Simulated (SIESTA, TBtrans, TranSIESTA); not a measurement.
# Green-function transport: 1,7-heptanediamine between two Au chains, part 4 of 5

The experiment to be met: break-junction conductances of alkanediamines with 2 to 8 carbon atoms on gold decay with β = 0.91 ± 0.03 per methylene group (Single-molecule circuits with well-defined molecular conductance (2006), arXiv cond-mat/0603281). Aim: the current through 1,7-heptanediamine between two Au chains as the bias grows, with the potential solved under bias. The current runs along the third cell vector; the first and last atoms are layers of the leads.

SIESTA 5.4.2, TranSIESTA 5.4.2 and TBtrans 5.4.2; PBE, numerical atomic orbitals (DZP), PseudoDojo norm-conserving files converted to PSML; Green functions with half-infinite leads (the session's first sound run).

So far, transmission at the Fermi level: step 4 (transmission at zero bias) 7.5e-5; step 6 (bias 0.2 V) 6.7e-5; step 8 (bias 0.4 V) 7.0e-5.

### 10. Transmission and current under bias, case first run, bias 0.6 V

This step: PBE, numerical atomic orbitals (DZP), PseudoDojo norm-conserving files converted to PSML; open system by non-equilibrium Green functions (TBtrans 5.4.2).

Contents of TBT.fdf:

```
TS.Voltage 0.6 eV
%block TBT.k
  1 0 0 0.0
  0 1 0 0.0
  0 0 1 0.0
%endblock TBT.k
%block TBT.Contour.line
  from -2.0125 eV to 2.0125 eV
  delta 0.025 eV
  method mid-rule
%endblock TBT.Contour.line
TBT.T.Bulk true
TBT.DOS.Gf true
TBT.T.Eig 3
TBT.Elecs.Eta 0.0001 eV
TBT.DOS.A true
TBT.Current.Orb true
%include DEV.fdf
```

Run with:

```bash
OMP_NUM_THREADS=1 mpirun -n 4 tbtrans TBT.fdf > main.tbt0.6.out
```

The program printed:

```text
[set-up: chosen lines alone; mixer, timer, moment and ruler lines and repeats of a warning are left out throughout]
                           *  WELCOME TO TBtrans  *
reinit: Reading from file TBT.fdf
reinit: System Label: DEV
tbt: Number of transport k-points = 1
tbt: Electronic temperature (reference)             =  300.0000 K
tbt: Voltage                                        =    0.6000 Volts
tbt:           >> Electrodes <<
tbt: >> Left
tbt:   Chemical shift                               =    0.300000 eV
tbt:   Electronic temperature                       =  300.000000 K
[...]
tbt:   Electronic temperature                       =  300.000000 K
tbt:   Electrode self-energy imaginary Eta          =  0.1000E-03 eV
ts:              >> TBtrans contour <<
 Left principal cell is perfect!
 Right principal cell is perfect!
Region (31): [A]-device
  [ 4 -- 34 ]
  [ 1 -- 3 ]
  [ 4 -- 5 ]
  [ 35 -- 37 ]
  [ 33 -- 34 ]
Region (5): [TRI] device region
tbt: [memory] sum of electrode and sparse: 2.434 MB
tbt: Estimated file size of DEV.TBT.nc: 25.601 MB
[...]
Currents (ensure entire Fermi function window):
Left -> Right, V [V] / I [A]: 0.600000     V / 0.169700E-08 A
Left -> Right, V [V] / P [W]: 0.600000     V / -.587013E-09 W
```

Elapsed: 3.3 s, on 4 MPI ranks of Arm Neoverse N1, shared host; peak memory 0.25 GiB.

One spin; bias 0.6 V. The transmission by energy, zero at the mean Fermi level:

```csv
energy (eV),transmission
-2.0000,0.00238
-1.7500,0.00370
-1.5000,0.00134
-1.2500,5.2e-4
-1.0000,2.9e-4
-0.7500,2.1e-4
-0.5000,1.3e-4
-0.2500,1.0e-4
0.0000,7.2e-5
0.2500,5.4e-5
0.5000,3.7e-5
0.7500,2.7e-5
1.0000,2.0e-5
1.2500,1.6e-5
1.5000,1.2e-5
1.7500,1.0e-5
2.0000,8.2e-6
```

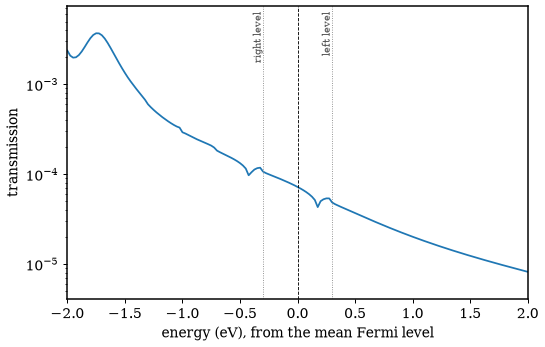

Transmission, plotted against energy.

The current is 3.39 nA for both spins, so I/V is 7.3e-5 G0. TBtrans prints one spin, half of that.

### 11. Transmission and current under bias, case first run, bias 0.8 V

The self-consistent run for this step, of the same form as before, is left out; it ended after 8 cycles with 0.20 electron out of balance.

Edit TBT.fdf of step 10 so:

```diff
@@ -1,2 +1,2 @@
-TS.Voltage 0.6 eV
+TS.Voltage 0.8 eV
 %block TBT.k
```

Run with:

```bash
OMP_NUM_THREADS=1 mpirun -n 4 tbtrans TBT.fdf > main.tbt0.8.out
```

The program printed:

```text
[set-up: chosen lines alone; mixer, timer, moment and ruler lines and repeats of a warning are left out throughout]
                           *  WELCOME TO TBtrans  *
reinit: Reading from file TBT.fdf
reinit: System Label: DEV
tbt: Number of transport k-points = 1
tbt: Electronic temperature (reference)             =  300.0000 K
tbt: Voltage                                        =    0.8000 Volts
tbt:           >> Electrodes <<
tbt: >> Left
tbt:   Chemical shift                               =    0.400000 eV
tbt:   Electronic temperature                       =  300.000000 K
[...]
tbt:   Electronic temperature                       =  300.000000 K
tbt:   Electrode self-energy imaginary Eta          =  0.1000E-03 eV
ts:              >> TBtrans contour <<
 Left principal cell is perfect!
 Right principal cell is perfect!
Region (31): [A]-device
  [ 4 -- 34 ]
  [ 1 -- 3 ]
  [ 4 -- 5 ]
  [ 35 -- 37 ]
  [ 33 -- 34 ]
Region (5): [TRI] device region
tbt: [memory] sum of electrode and sparse: 2.434 MB
tbt: Estimated file size of DEV.TBT.nc: 25.601 MB
[...]
Currents (ensure entire Fermi function window):
Left -> Right, V [V] / I [A]: 0.800000     V / 0.228151E-08 A
Left -> Right, V [V] / P [W]: 0.800000     V / -.108432E-08 W
```

Run time: 3.3 s. Hardware: 4 MPI ranks; peak memory 0.25 GiB.

One spin; bias 0.8 V. Transmission against energy, zero at the mean Fermi level:

```
energy (eV)  transmission
    -2.0000       0.00554
    -1.7500       0.00203
    -1.6500       0.00279
    -1.5000       0.00164
    -1.2500        5.8e-4
    -1.0000        3.1e-4
    -0.7500        2.1e-4
    -0.5000        1.2e-4
    -0.2500        9.7e-5
     0.0000        7.1e-5
     0.2500        4.5e-5
     0.5000        3.7e-5
     0.7500        2.7e-5
     1.0000        2.0e-5
     1.2500        1.6e-5
     1.5000        1.2e-5
     1.7500        1.0e-5
     2.0000        8.2e-6
```

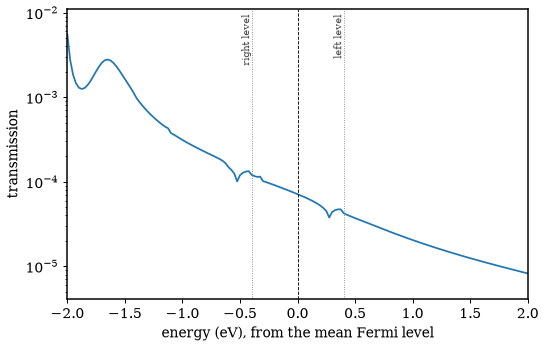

Transmission, plotted against energy.

The current is 4.56 nA for both spins, so I/V is 7.4e-5 G0. TBtrans prints one spin, half of that.

### 12. Transmission and current under bias, case first run, bias 1 V

The self-consistent run for this step, of the same form as before, is left out; it ended after 8 cycles with 0.20 electron out of balance.

Edit TBT.fdf of step 11 so:

```diff
@@ -1,2 +1,2 @@
-TS.Voltage 0.8 eV
+TS.Voltage 1.0 eV
 %block TBT.k
```

Run with:

```bash
OMP_NUM_THREADS=1 mpirun -n 4 tbtrans TBT.fdf > main.tbt1.out
```

The program printed:

```text
[set-up: chosen lines alone; mixer, timer, moment and ruler lines and repeats of a warning are left out throughout]
                           *  WELCOME TO TBtrans  *
reinit: Reading from file TBT.fdf
reinit: System Label: DEV
tbt: Number of transport k-points = 1
tbt: Electronic temperature (reference)             =  300.0000 K
tbt: Voltage                                        =    1.0000 Volts
tbt:           >> Electrodes <<
tbt: >> Left
tbt:   Chemical shift                               =    0.500000 eV
tbt:   Electronic temperature                       =  300.000000 K
[...]
tbt:   Electronic temperature                       =  300.000000 K
tbt:   Electrode self-energy imaginary Eta          =  0.1000E-03 eV
ts:              >> TBtrans contour <<
 Left principal cell is perfect!
 Right principal cell is perfect!
Region (31): [A]-device
  [ 4 -- 34 ]
  [ 1 -- 3 ]
  [ 4 -- 5 ]
  [ 35 -- 37 ]
  [ 33 -- 34 ]
Region (5): [TRI] device region
tbt: [memory] sum of electrode and sparse: 2.434 MB
tbt: Estimated file size of DEV.TBT.nc: 25.601 MB
[...]
Currents (ensure entire Fermi function window):
Left -> Right, V [V] / I [A]:  1.00000     V / 0.287683E-08 A
Left -> Right, V [V] / P [W]:  1.00000     V / -.175606E-08 W
```

Elapsed: 3.3 s, on 4 MPI ranks; peak memory 0.25 GiB.

One spin; bias 1 V. Transmission against energy, zero at the mean Fermi level:

| energy (eV) | transmission |
| --- | --- |
| -2.0000 | 0.00163 |
| -1.9500 | 0.0580 |
| -1.7500 | 0.00102 |
| -1.5000 | 0.00187 |
| -1.2500 | 6.7e-4 |
| -1.0000 | 3.3e-4 |
| -0.7500 | 2.0e-4 |
| -0.5000 | 1.3e-4 |
| -0.2500 | 9.8e-5 |
| 0.0000 | 6.9e-5 |
| 0.2500 | 5.0e-5 |
| 0.5000 | 3.8e-5 |
| 0.7500 | 2.8e-5 |
| 1.0000 | 2.1e-5 |
| 1.2500 | 1.6e-5 |
| 1.5000 | 1.3e-5 |
| 1.7500 | 1.0e-5 |
| 2.0000 | 8.2e-6 |

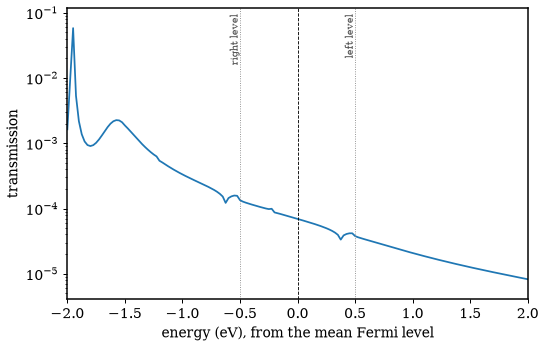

Transmission against energy.

The current is 5.75 nA for both spins, so I/V is 7.4e-5 G0. TBtrans prints one spin, half of that. By hand: Landauer's sum over the window from -0.5 to 0.5 eV: T at five even points is 1.3e-4, 9.8e-5, 6.9e-5, 5.0e-5, 3.8e-5, Simpson's rule gives a mean of 7.5e-5, and I ≈ 77.48 µS × 7.5e-5 × 1 V = 5.83 nA, with sharp Fermi edges.

### 13. Current against voltage, case first run

This step: PBE, numerical atomic orbitals (DZP), PseudoDojo norm-conserving files converted to PSML; open system by non-equilibrium Green functions (SIESTA post-processed).

The currents of all voltages are gathered, beside the estimate that a fixed zero-bias T(E) would give.

The current through one cell, both spins by bias:

```
bias (V)  self-consistent (nA)  from the zero-bias transmission (nA)
   0.000                     0                                     0
   0.200                  1.09                                  1.14
   0.400                  2.24                                  2.19
   0.600                  3.39                                  3.36
   0.800                  4.56                                  4.64
   1.000                  5.75                                  6.00
```

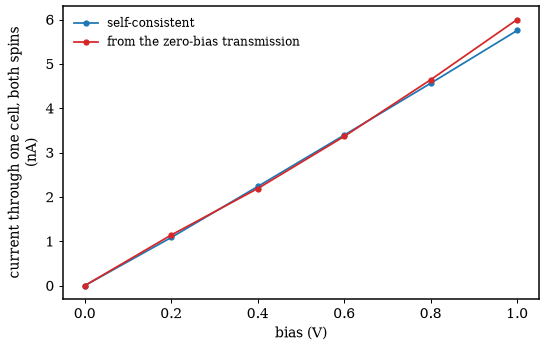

Current through one cell, both spins, plotted against bias.

### 14. Self-consistent junction under bias, case bias reversed, bias -0.2 V

This step: PBE, numerical atomic orbitals (DZP), PseudoDojo norm-conserving files converted to PSML; open system by non-equilibrium Green functions (TranSIESTA 5.4.2).

The bias is reversed, starting again from a zero-bias density: -0.2 V.

Contents of DEV.fdf:

```
SystemLabel DEV
NumberOfAtoms 37
NumberOfSpecies 4
%block ChemicalSpeciesLabel
  1 79 Au
  2 1 H
  3 7 N
  4 6 C
%endblock ChemicalSpeciesLabel
LatticeConstant 1.0 Ang
%block LatticeVectors
  10.609207 0.000000 0.000000
  0.000000 10.901549 0.000000
  0.000000 0.000000 36.694415
%endblock LatticeVectors
AtomicCoordinatesFormat Ang
%block AtomicCoordinatesAndAtomicSpecies
  5.304603 5.450774 1.300000 1
  5.304603 5.450774 3.900000 1
  5.304603 5.450774 6.500000 1
  5.304603 5.450774 9.100000 1
  5.304603 5.450774 11.700000 1
  6.297013 4.248689 12.539692 2
  4.991410 3.711702 13.356658 2
  5.729062 4.414882 13.369390 3
  7.012154 3.250004 14.544499 2
  7.357228 4.985526 14.547891 2
  6.551450 4.243836 14.561093 4
  5.702728 4.412083 15.820213 4
  5.234779 5.404705 15.822530 2
  4.891596 3.672938 15.824030 2
  7.359207 4.984150 17.084077 2
  6.549040 4.244782 17.084078 4
  7.016552 3.252577 17.084200 2
  4.892454 3.673131 18.347207 2
  5.702703 4.412372 18.347208 4
  5.235272 5.404585 18.347208 2
  7.016552 3.252575 19.610214 2
  6.549038 4.244781 19.610337 4
  7.359205 4.984149 19.610341 2
  4.891596 3.672930 20.870384 2
  5.234773 5.404698 20.871885 2
  5.702725 4.412078 20.874202 4
  6.551446 4.243832 22.133323 4
  7.357225 4.985522 22.146523 2
  7.012150 3.250000 22.149919 2
  5.729059 4.414881 23.325025 3
  4.991403 3.711704 23.337756 2
  6.297008 4.248685 24.154724 2
  5.304603 5.450774 24.994415 1
  5.304603 5.450774 27.594415 1
  5.304603 5.450774 30.194415 1
  5.304603 5.450774 32.794415 1
  5.304603 5.450774 35.394415 1
%endblock AtomicCoordinatesAndAtomicSpecies
XC.Functional GGA
XC.Authors PBE
PAO.BasisSize DZP
PAO.EnergyShift 0.01 Ry
PAO.SplitNorm 0.15
Mesh.Cutoff 300 Ry
ElectronicTemperature 300 K
Spin non-polarized
MaxSCFIterations 120
SCF.MustConverge true
SCF.DM.Tolerance 0.002
SCF.H.Tolerance 0.03 eV
TS.SCF.DM.Tolerance 0.0001
TS.SCF.H.Tolerance 3.675e-04 Ry
SCF.Mixer.Method Pulay
SCF.Mixer.Weight 0.1
SCF.Mixer.History 4
WriteMullikenPop 1
%block kgrid.MonkhorstPack
  1 0 0 0.0
  0 1 0 0.0
  0 0 5 0.0
%endblock kgrid.MonkhorstPack
%block TS.Elecs
  Left
  Right
%endblock TS.Elecs
%block TS.Elec.Left
  HS ELEC.TSHS
  DM-init bulk
  chemical-potential Left
  semi-inf-direction -A3
  electrode-position 1
  bulk true
  Eta 0.0001 eV
  Out-of-core true
  tbt.Out-of-core false
%endblock TS.Elec.Left
%block TS.Elec.Right
  HS ELEC.TSHS
  DM-init bulk
  chemical-potential Right
  semi-inf-direction +A3
  electrode-position end -1
  bulk true
  Eta 0.0001 eV
  Out-of-core true
  tbt.Out-of-core false
%endblock TS.Elec.Right
%block TS.ChemPots
  Left
  Right
%endblock TS.ChemPots
%block TS.ChemPot.Left
  mu V/2
  contour.eq
    begin
      C-Left
      T-Left
    end
%endblock TS.ChemPot.Left
%block TS.Contour.C-Left
  part circle
  from -130.0 eV + V/2 to -10 kT + V/2
  points 40
  method g-legendre
%endblock TS.Contour.C-Left
%block TS.Contour.T-Left
  part tail
  from prev to inf
  points 10
  method g-fermi
%endblock TS.Contour.T-Left
%block TS.ChemPot.Right
  mu -V/2
  contour.eq
    begin
      C-Right
      T-Right
    end
%endblock TS.ChemPot.Right
%block TS.Contour.C-Right
  part circle
  from -130.0 eV - V/2 to -10 kT - V/2
  points 40
  method g-legendre
%endblock TS.Contour.C-Right
%block TS.Contour.T-Right
  part tail
  from prev to inf
  points 10
  method g-fermi
%endblock TS.Contour.T-Right
TS.Elecs.Neglect.Principal true
TS.Contours.Eq.Pole 2.5 eV
%block TS.Contours.nEq
  neq
%endblock TS.Contours.nEq
%block TS.Contour.nEq.neq
  part line
  from -|V|/2 - 5 kT to |V|/2 + 5 kT
  delta 0.02 eV
  method mid-rule
%endblock TS.Contour.nEq.neq
SaveElectrostaticPotential true
DM.UseSaveDM true
SolutionMethod transiesta
TS.Voltage -0.2 eV
TS.SCF.dQ.Converge false
TS.Contours.nEq.Eta 0.005 eV
```

Run with:

```bash
OMP_NUM_THREADS=1 mpirun -n 4 siesta DEV.fdf > reverse.scf-0.2.out
```

The program printed:

```text
[...]
initatomlists: Number of atoms, orbitals, and projectors:     37   397   412
siesta: k-grid: Number of k-points = 3
ts: Voltage                                         =   -0.2000 Volts
Attempting to read DM, EDM from TSDE file... Succeeded...
InitMesh: MESH = 120 x 120 x 384 = 5529600
[...]
iscf     Eharris(eV)        E_KS(eV)     FreeEng(eV)     dDmax    Ef(eV) dHmax(eV)
[...]
ts-scf:    5   -49678.302375   -49678.295328   -49678.295328  0.000799 -5.095359  0.005793
ts-q:   131.419    56.557     0.414    56.557     0.414 -0.196E+00
[...]
ts-q:   131.419    56.557     0.414    56.557     0.414 -0.196E+00
ts-scf:    8   -49678.293604   -49678.293638   -49678.293638  0.000013 -5.095359  0.000556
[...]
SCF Convergence by DM+H criterion
max |DM_out - DM_in|         :     0.0000133751
max |H_out - H_in|      (eV) :     0.0005562419
     Q(TS) - Q(dev)          :    -0.1963237403
SCF cycle converged after 8 iterations
Total charge                  [Q]  :    245.80368
Excess charge                [dQ]  : -1.96324E-01
siesta:         Total =  -42285.769473
siesta:         Fermi =      -5.095359
dhscf: Vacuum level (max, mean) =    0.177138   -0.638424 eV
Job completed
```

Elapsed: 29 s, on 4 MPI ranks; peak memory 1.5 GiB.

Electrostatic, mean over the points within 1.5 Å of the atoms' projections. The potential energy less that at 0 V, bias -0.2 V by z:

```
z (Å)  potential energy less that at 0 V, bias -0.2 V (eV)
  0.0                                               -0.100
  2.5                                              -0.0957
  5.0                                              -0.0920
  7.5                                              -0.0907
 10.0                                              -0.0888
 12.5                                              -0.0706
 15.0                                              -0.0409
 17.5                                             -0.00993
 20.0                                               0.0203
 22.5                                               0.0520
 25.0                                               0.0787
 27.5                                               0.0913
 30.0                                               0.0916
 32.5                                               0.0937
 35.0                                               0.0976
```

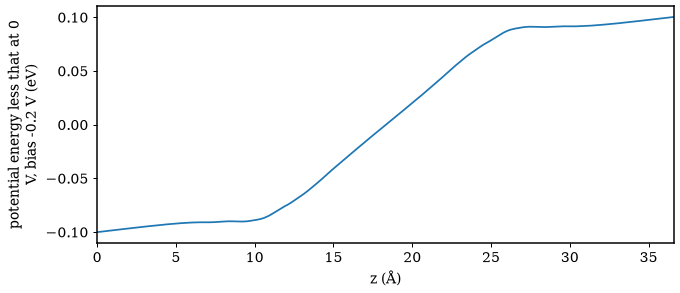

Potential energy less that at 0 V, bias -0.2 V, plotted against z.

The open region is not held to a fixed charge; it ends 0.20 electron under neutrality, which is much: levels can be shifted.

### 15. Transmission and current under bias, case bias reversed, bias -0.2 V

This step: PBE, numerical atomic orbitals (DZP), PseudoDojo norm-conserving files converted to PSML; open system by non-equilibrium Green functions (TBtrans 5.4.2).

Edit TBT.fdf of step 12 so:

```diff
@@ -1,2 +1,2 @@
-TS.Voltage 1.0 eV
+TS.Voltage -0.2 eV
 %block TBT.k
```

Run with:

```bash
OMP_NUM_THREADS=1 mpirun -n 4 tbtrans TBT.fdf > reverse.tbt-0.2.out
```

The program printed:

```text
[set-up: chosen lines alone; mixer, timer, moment and ruler lines and repeats of a warning are left out throughout]
                           *  WELCOME TO TBtrans  *
reinit: Reading from file TBT.fdf
reinit: System Label: DEV
tbt: Number of transport k-points = 1
tbt: Electronic temperature (reference)             =  300.0000 K
tbt: Voltage                                        =   -0.2000 Volts
tbt:           >> Electrodes <<
tbt: >> Left
tbt:   Chemical shift                               =   -0.100000 eV
tbt:   Electronic temperature                       =  300.000000 K
[...]
tbt:   Electronic temperature                       =  300.000000 K
tbt:   Electrode self-energy imaginary Eta          =  0.1000E-03 eV
ts:              >> TBtrans contour <<
 Left principal cell is perfect!
 Right principal cell is perfect!
Region (31): [A]-device
  [ 4 -- 34 ]
  [ 1 -- 3 ]
  [ 4 -- 5 ]
  [ 35 -- 37 ]
  [ 33 -- 34 ]
Region (5): [TRI] device region
tbt: [memory] sum of electrode and sparse: 2.434 MB
tbt: Estimated file size of DEV.TBT.nc: 25.601 MB
[...]
Currents (ensure entire Fermi function window):
Left -> Right, V [V] / I [A]: -.200000     V / -.542650E-09 A
Left -> Right, V [V] / P [W]: -.200000     V / -.515480E-10 W
```

It took 3.3 s on 4 MPI ranks; peak memory 0.26 GiB.

One spin; bias -0.2 V. Transmission against energy, zero at the mean Fermi level:

```
energy (eV)  transmission
    -2.0000       0.00829
    -1.9250        0.0103
    -1.7500       0.00423
    -1.5000       0.00107
    -1.2500        5.0e-4
    -1.0000        2.9e-4
    -0.7500        1.9e-4
    -0.5000        1.4e-4
    -0.2500        9.1e-5
     0.0000        6.7e-5
     0.2500        5.2e-5
     0.5000        3.7e-5
     0.7500        2.6e-5
     1.0000        2.0e-5
     1.2500        1.5e-5
     1.5000        1.2e-5
     1.7500        1.0e-5
     2.0000        8.2e-6
```

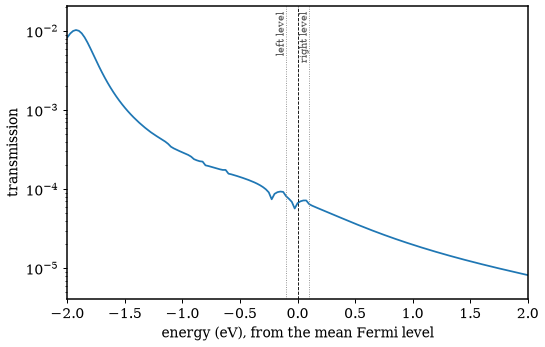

Transmission, plotted against energy.

The current is -1.09 nA for both spins, so I/V is 7.0e-5 G0. TBtrans prints one spin, half of that. By hand: Landauer's sum over the window from -0.1 to 0.1 eV: T at five even points is 8.2e-5, 6.9e-5, 6.7e-5, 7.2e-5, 6.5e-5, Simpson's rule gives a mean of 7.0e-5, and I ≈ 77.48 µS × 7.0e-5 × -0.2 V = -1.09 nA, with sharp Fermi edges.

### 16. Transmission and current under bias, case bias reversed, bias -0.4 V

The self-consistent run for this step, of the same form as before, is left out; it ended after 8 cycles with 0.20 electron out of balance.

Edit TBT.fdf of step 15 so:

```diff
@@ -1,2 +1,2 @@
-TS.Voltage -0.2 eV
+TS.Voltage -0.4 eV
 %block TBT.k
```

Run with:

```bash
OMP_NUM_THREADS=1 mpirun -n 4 tbtrans TBT.fdf > reverse.tbt-0.4.out
```

The program printed:

```text
[set-up: chosen lines alone; mixer, timer, moment and ruler lines and repeats of a warning are left out throughout]
                           *  WELCOME TO TBtrans  *
reinit: Reading from file TBT.fdf
reinit: System Label: DEV
tbt: Number of transport k-points = 1
tbt: Electronic temperature (reference)             =  300.0000 K
tbt: Voltage                                        =   -0.4000 Volts
tbt:           >> Electrodes <<
tbt: >> Left
tbt:   Chemical shift                               =   -0.200000 eV
tbt:   Electronic temperature                       =  300.000000 K
[...]
tbt:   Electronic temperature                       =  300.000000 K
tbt:   Electrode self-energy imaginary Eta          =  0.1000E-03 eV
ts:              >> TBtrans contour <<
 Left principal cell is perfect!
 Right principal cell is perfect!
Region (31): [A]-device
  [ 4 -- 34 ]
  [ 1 -- 3 ]
  [ 4 -- 5 ]
  [ 35 -- 37 ]
  [ 33 -- 34 ]
Region (5): [TRI] device region
tbt: [memory] sum of electrode and sparse: 2.434 MB
tbt: Estimated file size of DEV.TBT.nc: 25.601 MB
[...]
Currents (ensure entire Fermi function window):
Left -> Right, V [V] / I [A]: -.400000     V / -.111800E-08 A
Left -> Right, V [V] / P [W]: -.400000     V / -.197218E-09 W
```

Wall time 3.3 s (4 MPI ranks); peak memory 0.26 GiB.

One spin; bias -0.4 V. Transmission against energy, zero at the mean Fermi level:

| energy (eV) | transmission |
| --- | --- |
| -2.000 | 0.00372 |
| -1.825 | 0.00560 |
| -1.800 | 0.00541 |
| -1.600 | 0.00189 |
| -1.400 | 7.9e-4 |
| -1.200 | 4.3e-4 |
| -1.000 | 3.0e-4 |
| -0.800 | 2.1e-4 |
| -0.600 | 1.6e-4 |
| -0.400 | 1.2e-4 |
| -0.200 | 9.8e-5 |
| 0.000 | 7.0e-5 |
| 0.200 | 5.6e-5 |
| 0.400 | 4.2e-5 |
| 0.600 | 3.2e-5 |
| 0.800 | 2.5e-5 |
| 1.000 | 2.0e-5 |
| 1.200 | 1.6e-5 |
| 1.400 | 1.3e-5 |
| 1.600 | 1.1e-5 |
| 1.800 | 9.6e-6 |
| 2.000 | 8.2e-6 |

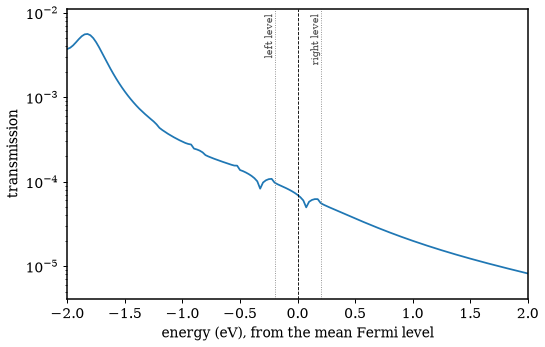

Transmission, plotted against energy.

The current is -2.24 nA for both spins, so I/V is 7.2e-5 G0. TBtrans prints one spin, half of that. By hand: Landauer's sum over the window from -0.2 to 0.2 eV: T at five even points is 9.8e-5, 8.4e-5, 7.0e-5, 5.8e-5, 5.6e-5, Simpson's rule gives a mean of 7.2e-5, and I ≈ 77.48 µS × 7.2e-5 × -0.4 V = -2.22 nA, with sharp Fermi edges.

(Part 4 of 5 ends here.)

[Logs are printed without paths, hosts, clocks, repeated set-up lines and the standing remarks that a program may print on its own settings, such as how far it seeks lower states.]

[Hosts, paths, dates, database ids (printed as entryN), source tags and the programs' standing remarks are cut or masked in the printed files.]

[The hand estimate by Mott's formula is printed only where it lies within 25 % of the full integral.]
